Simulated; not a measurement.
**How LiH (Fm-3m) expands on warming**

How much does LiH expand with temperature?

Measurements to reproduce:
- heat capacity C_P per formula unit 28.1 J/mol/K and bulk modulus 33.7 GPa near room temperature (given in “High-Throughput Prediction of Finite-Temperature Properties using the Quasi-Harmonic Approximation”, 2016, arXiv:1603.06924)

Main program and level: unnamed code; DFT LDA, scalar-relativistic, plane waves, PAW, in the first sound run; inputs show where later runs differ.

The database entry behind the starting cell differs from later determinations by our own check (the deuteride, about 0.2 % short), so it need not match the best structure at ambient conditions.

## Step 1: The structure

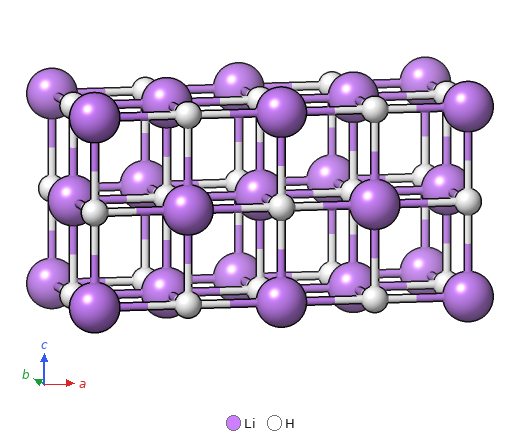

Start, viewed slightly off an axis; lithium purple, hydrogen white. 2×1×1 cells are drawn. This picture shows the conventional cell, with its axes. Some periodic images of atoms are drawn too.

## Step 2: Probe on a coarse mesh

A cheap single point shows whether the cell is a metal or an insulator and how far it is from rest; that sets the k-mesh and the occupations of what follows.

The input, input.yaml:

```yaml
crystal:
  lattice:
    - [0.0, 2.03675, 2.03675]
    - [2.03675, 0.0, 2.03675]
    - [2.03675, 2.03675, 0.0]
  atoms:
    - { symbol: Li, position: [0.0, 0.0, 0.0] }
    - { symbol: H, position: [0.5, 0.5, 0.5] }
kpoints:
  mp_grid: { grid: [8, 8, 8] }
hamiltonian:
  xc: lda
scf:
  occupations: { method: gaussian, width: 0.1 }
output:
  forces: true
  stress: true
  eigenvalues: true
```

Started as:

```sh
$ dft run input.yaml --threads 4 --pin off --max-ram 16384MiB --backend cpu --events-out ev --progress --plain --runs-dir out
```

Numbers of over 12 decimals in the logs are rounded to 6 here.

The program printed:

```text
Engine: dft, x86_64-unknown-linux-gnu
Pseudopotentials: kind: paw
Pseudopotential: Li, paw, valence charge 3, recommended cutoff 420 eV (normal), Li.paw
Pseudopotential: H, paw, valence charge 1, recommended cutoff 420 eV (normal), H.paw
Functional definition: SPW92
  exchange = slater_x
  correlation = pw_c
Crystal: 2 atoms, lattice volume = 16.898 Å³
Basis set: ecut = 420 eV, 331 PW (Γ)
Bands: 6, of which v1, the nominal top of the filled ones, is band 2 counted from 1 (1 counted from 0)
Symmetry: 48 space group operations
Space group: Fm-3m (ITA 225), of the structure as read, at distance tolerance 2.6e-5 Å
k-points: 29 of 512
Non-local potential: Li, projectors of the file, l = 0: 3, l = 1: 2, l = 2: 1
Non-local potential: H, projectors of the file, l = 0: 2, l = 1: 1
PAW form: soft (Blöchl's): semilocal exchange-correlation on the pseudo side does not see the compensation charge
PAW one-centre angular grid: Li, 110 points (default); XC on 64 Gauss nodes
PAW one-centre angular grid: H, 110 points (default); XC on 64 Gauss nodes
Initial density: superposition of atomic densities (neutral atoms: chi_scale 0, normalization atom), corrected by the library's trained network
Initial wavefunctions: pseudopotential atomic-orbital guess
Functional: x = slater, c = lda
SCF iter   1: F=—  HF=-218.197325 eV  |F-HF|=—  |Δ(HF+E_count)|=         —  Δρ=1.22e-2  dr2=1.64e-2  ethr=1.77e-3  ⟨swp⟩=3.2  Hψ=1326  notcnv=0
preconditioner: auto → none  [insulator: Δε(μ)=2.520 eV  Ē_g=13.423 eV  σ=0.100 eV  W_gap=1.00  n_scr=0 (ndim 8)  ℏωp=12.8 eV  f_vac=0.000  D(μ)=0.00/eV (n_scr^D=0)  ε∞_Penn≈1.9]
SCF iter   2: F=—  HF=-218.188270 eV  |F-HF|=—  |Δ(HF+E_count)|=   9.06e-3  Δρ=4.08e-3  dr2=1.67e-3  ethr=4.10e-4  ⟨swp⟩=1.1  Hψ=410  notcnv=0
SCF iter   3: F=—  HF=-218.186957 eV  |F-HF|=—  |Δ(HF+E_count)|=   1.31e-3  Δρ=1.58e-4  dr2=1.78e-6  ethr=4.18e-5  ⟨swp⟩=2.1  Hψ=215  notcnv=0
SCF iter   4: F=—  HF=-218.186956 eV  |F-HF|=—  |Δ(HF+E_count)|=   6.31e-7  Δρ=2.04e-5  dr2=5.49e-8  ethr=4.44e-8  ⟨swp⟩=2.2  Hψ=227  notcnv=0
iter 5 did not close the SCF: its close was put off for the readings that it lacked (scf_convergence_deferred on its scf_iter line)
SCF iter   5: F=-218.186956 eV  HF=-218.186956 eV  |F-HF|=1.13e-10  |Δ(HF+E_count)|=   3.17e-8  Δρ=1.71e-6  dr2=2.77e-10  ethr=1.37e-9  ⟨swp⟩=1.1  Hψ=179  notcnv=0
SCF iter   6: F=-218.186956 eV  HF=-218.186956 eV  |F-HF|=2.56e-13  |Δ(HF+E_count)|=  1.48e-10  Δρ=1.23e-7  dr2=9.82e-13  ethr=6.92e-12  ⟨swp⟩=1.1  Hψ=491  notcnv=0
SCF 1 converged in 6 iterations: F = -218.186956 eV  dr2 = 9.82e-13
  greatest PAW one-centre occupation: 1.000 electrons in one spin orbital (limit 2), on the Li atom at site 0 (counted from 0), in its partial waves of l = 0
SCF converged after 6 iterations
Free energy (F): -218.186956 eV
Harris-Foulkes:  -218.186956 eV  (|F-HF|=2.56e-13)
Internal energy: -218.186956 eV  (E = F + TS)
E sigma→0 (E₀):  -218.186956 eV
Fermi energy:    1.796924 eV
--- Per-component energies (eV) ---
  E_band       = -89.656436
  E_kinetic    = 35.025770
  E_local      = -125.410042  (includes V_loc(G=0)·N_el)
  E_nonlocal   = -31.700996
  E_hartree    = 34.977313
  E_xc         = -19.541927
  E_vxc        = -25.490521  (∫ρ·V_xc dr)
  E_paw        = -18.943190  (= ΣΔE_a)
  E_vpaw       = -12.034310  (= ΣTr[D̂ρ^β])
  E_aug_tail   = -0.000968  (compensation charges beyond the density's cutoff)
  E_ewald      = -92.592916
  E_smearing   = -0.000000  (= −TS)
  E_closure    = -0.000000  (closes the sum)
  Σ components = -218.186956   (vs F -218.186956, Δ=0.00e0)
--- Forces (eV/Å), atoms counted from 1 ---
  atom   1  Li    -0.00000000     0.00000000     0.00000000
  atom   2  H      0.00000000    -0.00000000    -0.00000000
  max |Σ_I F_I| component: 9.59e-31 eV/Å
--- Stress (GPa, compression-positive) ---
       -4.080787       0.000000      -0.000000
        0.000000      -4.080787       0.000000
        0.000000       0.000000      -4.080787
  P = ⅓ Tr σ = -4.0808 GPa (-40.808 kbar)
--- Band table (eV; the first three rows and the last of 29) ---
  k-point 0: bands = ["-43.0030", "-4.9088", "15.9845", "17.3948", "17.3948", "17.3948"]
  k-point 1: bands = ["-42.9967", "-4.6403", "13.7115", "16.3124", "16.8804", "16.8804"]
  k-point 2: bands = ["-42.9812", "-3.8687", "9.6704", "14.9272", "16.2125", "16.2125"]
  k-point 28: bands = ["-42.9458", "0.2388", "5.3343", "5.3343", "11.5760", "17.1940"]
```

Wall time 1 s (4 threads of Intel Xeon 6975P-C (Granite Rapids), shared host); peak memory 0.3 GiB.

In the SCF lines HF is the Harris–Foulkes energy and dr2 the Hartree energy of the density residual, in eV; the loop may stop once dr2 is under the threshold and the program's other checks hold. Hψ counts applications of the Hamiltonian.

Numbers from this step:

| Property | Result |
| --- | --- |
| pressure | -4.081 GPa |
| gap on the k-mesh | 2.656 eV |
| volume per atom | 8.449 Å³ |

The start is under -4.1 GPa at this level and looks like an insulator or semiconductor on this mesh.

## Step 3: Finding the static equilibrium

Phonons are second derivatives about a minimum, so cell and atoms are relaxed first, inside the symmetry of the start.

input.yaml, the sections that differ from step 2:

```yaml
kpoints:
  mp_grid: { grid: [10, 10, 10] }
scf:
  occupations: { method: gaussian, width: 0.02 }
output:
  forces: true
  stress: true
  eigenvalues: true
  write_density: true
  write_potential: true
  elf: true
  volumetric_format: npy
relax:
  adjacent_minimum: "off"
  f_tol: 0.005
  max_steps: 80
  cell: { stress_tol: 0.05 }
# crystal, hamiltonian: as in step 2
```

The program printed:

```text
[...]
Crystal: 2 atoms, lattice volume = 16.898 Å³
Basis set: ecut = 420 eV, 331 PW (Γ)
Bands: 6, of which v1, the nominal top of the filled ones, is band 2 counted from 1 (1 counted from 0)
Symmetry: 48 space group operations
[...]
k-points: 47 of 1000
[...]
SCF iter   1: F=—  HF=-218.197468 eV  |F-HF|=—  |Δ(HF+E_count)|=         —  Δρ=1.22e-2  dr2=1.64e-2  ethr=1.77e-3  ⟨swp⟩=4.1  Hψ=2285  notcnv=0
[...]
SCF iter   6: F=-218.187068 eV  HF=-218.187068 eV  |F-HF|=2.27e-13  |Δ(HF+E_count)|=  1.01e-10  Δρ=9.19e-8  dr2=5.65e-13  ethr=1.94e-11  ⟨swp⟩=3.0  Hψ=936  notcnv=0
the search or the solves at the SCF's close seem to have found levels that the self-consistency loop had missed (the run counts 1). By its estimate they hold under 1e-12 electrons; where the run keeps them, the occupations were computed again with them
SCF 1 converged in 6 iterations: F = -218.187068 eV  dr2 = 5.65e-13
[...]
relax step   1: F+E_penalty+E_count = -218.18706751 eV  Δ(F+E_penalty+E_count) = +0.000e0 eV  max|allowed force component| = 3.172e-30 eV/Å  Δτ_max = 0.0000 Å  P = -4.085 GPa  Ω = 16.898 Å³  (6 SCF iters, accepted)
Crystal: 2 atoms, lattice volume = 15.401 Å³
Basis set: ecut = 420 eV, 307 PW (Γ)
[...]
iter 1 solved again at ethr=1.15e-4 eV; its pass at ethr=3.10e-3 eV (dr2=4.61e-3 eV) is discarded
[...]
SCF iter   5: F=-218.213465 eV  HF=-218.213465 eV  |F-HF|=1.27e-11  |Δ(HF+E_count)|=  9.01e-10  Δρ=5.88e-7  dr2=2.85e-11  ethr=9.62e-11  ⟨swp⟩=3.1  Hψ=937  notcnv=0
SCF 2 converged in 5 iterations: F = -218.213465 eV  dr2 = 2.85e-11
relax step   2: F+E_penalty+E_count = -218.21346518 eV  Δ(F+E_penalty+E_count) = -2.640e-2 eV  max|allowed force component| = 8.957e-31 eV/Å  Δτ_max = 0.0000 Å  P = -1.158 GPa  Ω = 15.401 Å³  energy of the carried Pulay correction = +9.388e-4 eV  (5 SCF iters, dr2 threshold 2.00e-7 eV, accepted)
Crystal: 2 atoms, lattice volume = 14.880 Å³
Basis set: ecut = 420 eV, 283 PW (Γ)
[...]
SCF iter   4: F=-218.215443 eV  HF=-218.215443 eV  |F-HF|=2.89e-10  |Δ(HF+E_count)|=   2.05e-7  Δρ=3.32e-6  dr2=1.16e-9  ethr=5.00e-9  ⟨swp⟩=6.9  Hψ=1600  notcnv=0
SCF 3 converged in 4 iterations: F = -218.215443 eV  dr2 = 1.16e-9
relax step   3: F+E_penalty+E_count = -218.21544272 eV  Δ(F+E_penalty+E_count) = -1.978e-3 eV  max|allowed force component| = 1.931e-30 eV/Å  Δτ_max = 0.0000 Å  P = +0.189 GPa  Ω = 14.880 Å³  energy of the carried Pulay correction = +1.286e-3 eV  (4 SCF iters, dr2 threshold 2.00e-7 eV, accepted)
[...]
relax step   4: F+E_penalty+E_count = -218.21543504 eV  Δ(F+E_penalty+E_count) = +7.684e-6 eV  max|allowed force component| = 4.427e-31 eV/Å  Δτ_max = 0.0000 Å  P = -0.007 GPa  Ω = 14.951 Å³  energy of the carried Pulay correction = +1.238e-3 eV  (3 SCF iters, dr2 threshold 8.96e-8 eV, accepted)
[...]
SCF iter   4: F=-218.214454 eV  HF=-218.214454 eV  |F-HF|=3.41e-13  |Δ(HF+E_count)|=  6.71e-10  Δρ=9.08e-8  dr2=2.37e-13  ethr=1.00e-12  ⟨swp⟩=4.1  Hψ=710  notcnv=0
SCF 5 converged in 4 iterations: F = -218.214454 eV  dr2 = 2.37e-13
relax step   5: F+E_penalty+E_count = -218.21445412 eV  Δ(F+E_penalty+E_count) = +9.809e-4 eV  max|allowed force component| = 5.069e-31 eV/Å  Δτ_max = 0.0000 Å  P = -0.050 GPa  Ω = 14.951 Å³  stress off target by 4.97e-2 GPa  SCF on the basis re-selected at this cell (its energy is not comparable with the rows above)  (4 SCF iters)
basis re-selected at this cell: Δ(F+E_penalty+E_count) = +9.809e-4 eV, ΔP = -0.043 GPa vs the last step (what re-selecting the basis moved, of the pressure what is left beyond the Pulay correction that the steps carried, after the strain that the cell walked since its last selection, with what the two solves' SCF thresholds leave and, on support functions, any second-order correction that the steps lacked; it is no m [...]
SCF converged after 4 iterations
Free energy (F): -218.214454 eV
[...]
Internal energy: -218.214454 eV  (E = F + TS)
E sigma→0 (E₀):  -218.214454 eV
Fermi energy:    2.406086 eV
[...]
--- Stress (GPa, compression-positive) ---
       -0.049705       0.000000       0.000000
        0.000000      -0.049705       0.000000
        0.000000       0.000000      -0.049705
  P = ⅓ Tr σ = -0.0497 GPa (-0.497 kbar)
--- Band table (eV; the first three rows and the last of 47) ---
[...]
--- Relaxed structure (4 steps of the walk, 4 accepted, 1 SCFs on fresh bases) ---
  F+E_penalty+E_count = -218.21445412 eV   max|allowed force component| = 5.069e-31 eV/Å   (the final SCF, on the basis selected at the relaxed cell)
  cell:  # Å, volume = 14.9507 Å³
    - [0, 1.955289, 1.955289]
    - [1.955289, 0, 1.955289]
    - [1.955289, 1.955289, 0]
  atoms:
    - { symbol: Li, position: [0, 0, 0] }
    - { symbol: H, position: [0.5, 0.5, 0.5] }
```

Run time: 1.5 s. Hardware: 4 threads; peak memory 0.34 GiB; 2.4 s of CPU time.

The steps of the relaxation:

| step | energy less that of the first step (eV) | largest force component (eV/Å) | pressure (GPa) | volume (Å³) |
| --- | --- | --- | --- | --- |
| 1 | 0.0000 | 0.0000 | -4.09 | 16.90 |
| 2 | -0.0264 | 0.0000 | -1.16 | 15.40 |
| 3 | -0.0284 | 0.0000 | 0.19 | 14.88 |
| 4 | -0.0284 | 0.0000 | -0.01 | 14.95 |
| 5* | -0.0274 | 0.0000 | -0.05 | 14.95 |

Relaxation steps marked * repeat the geometry before them on a plane-wave basis chosen anew for their cell, so energy and pressure can jump there.

Forces are held to the 48 operations that the run works with; a distortion that breaks them can't arise in this run.

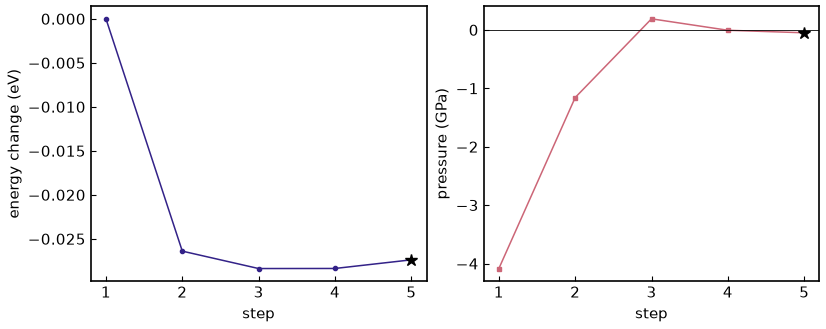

Energy and pressure along the relaxation. Stars mark steps on a basis chosen anew.

| conventional cell, symmetrised | before | after | change |
| --- | --- | --- | --- |
| a (Å) | 4.074 | 3.911 | -4.0 % |
| b (Å) | 4.074 | 3.911 | -4.0 % |
| c (Å) | 4.074 | 3.911 | -4.0 % |
| volume (Å³/atom) | 8.45 | 7.48 | -11.5 % |

Final coordinates:

```cif
data_structure
_symmetry_space_group_name_H-M 'P 1'
_symmetry_Int_Tables_number 1
_cell_length_a 2.7652
_cell_length_b 2.7652
_cell_length_c 2.7652
_cell_angle_alpha 60.000
_cell_angle_beta 60.000
_cell_angle_gamma 60.000
_cell_volume 14.95
loop_
_atom_site_label
_atom_site_type_symbol
_atom_site_fract_x
_atom_site_fract_y
_atom_site_fract_z
_atom_site_occupancy
Li1 Li 0.00000 0.00000 0.00000 1
H2 H 0.50000 0.50000 0.50000 1
```

This step gave:

* pressure: -0.04971 GPa
* gap on the k-mesh: 2.541 eV
* volume per atom: 7.475 Å³

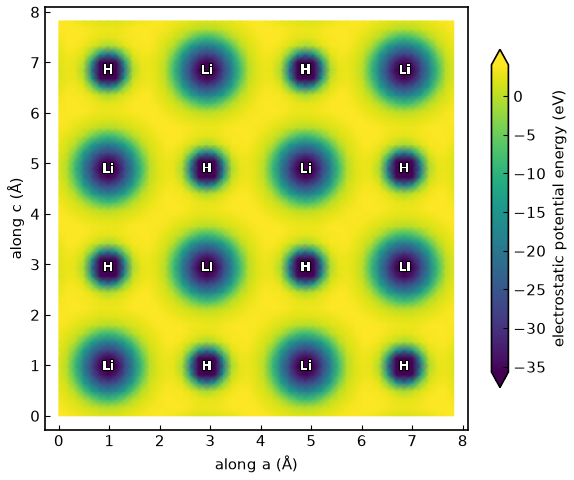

Electrostatic potential energy in the ac plane of the conventional cell at fractional y = 0.000, with atoms of Li and H within 0.2 Å of it. With pseudopotentials it is smooth inside the atoms' cores, unlike the true potential. The map starts off the cell's origin, so that atoms lie inside it.

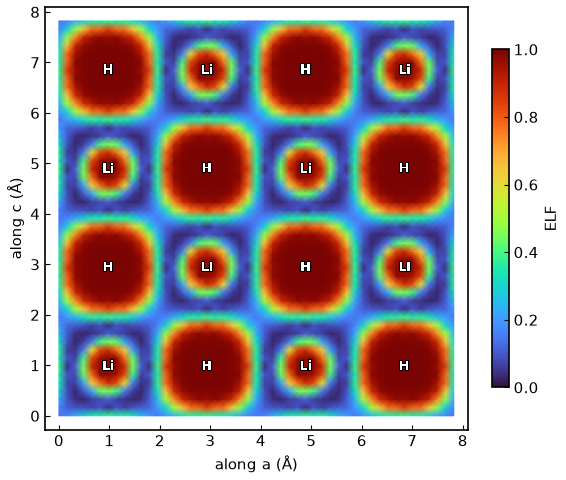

ELF in the ac plane of the conventional cell at fractional y = 0.000, with atoms of Li and H within 0.2 Å of it. It is the smooth field of the valence electrons, not physical close to the nuclei. The map starts off the cell's origin, so that atoms lie inside it.

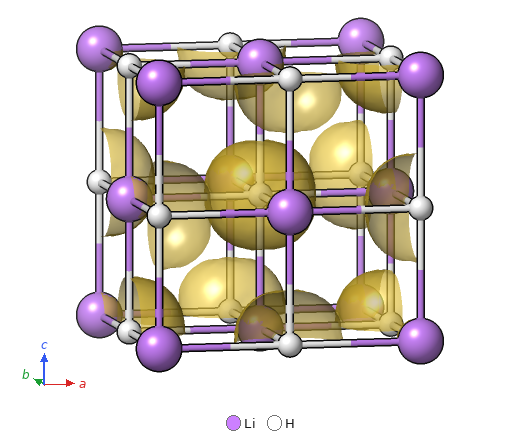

Surface of ELF = 0.85.

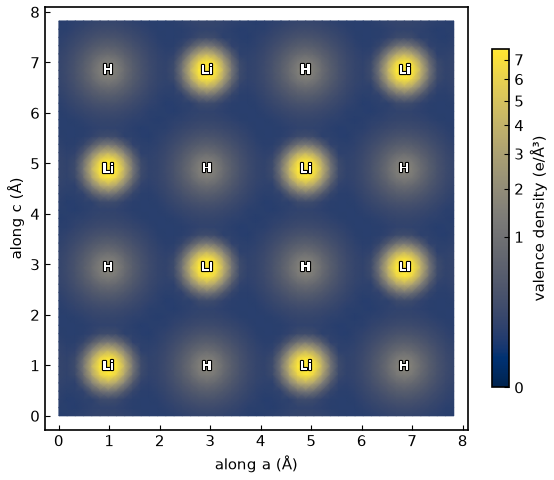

Valence density in the ac plane of the conventional cell at fractional y = 0.000, with atoms of Li and H within 0.2 Å of it. It is the smooth field of the valence electrons, not physical close to the nuclei. The map starts off the cell's origin, so that atoms lie inside it. The colour scale is stretched toward low values.

The relaxation ends with a pressure of -0.05 GPa.

(Continued in part 2 of 4.)

[Logs are printed without paths, hosts, clocks, repeated set-up lines and the standing remarks that a program may print on its own settings, such as how far it seeks lower states.]

[Hosts, paths, dates, database ids (printed as entryN), source tags and the programs' standing remarks are cut or masked in the printed files.]

[A step with changed settings may run another functional than the one named; its input shows which.]
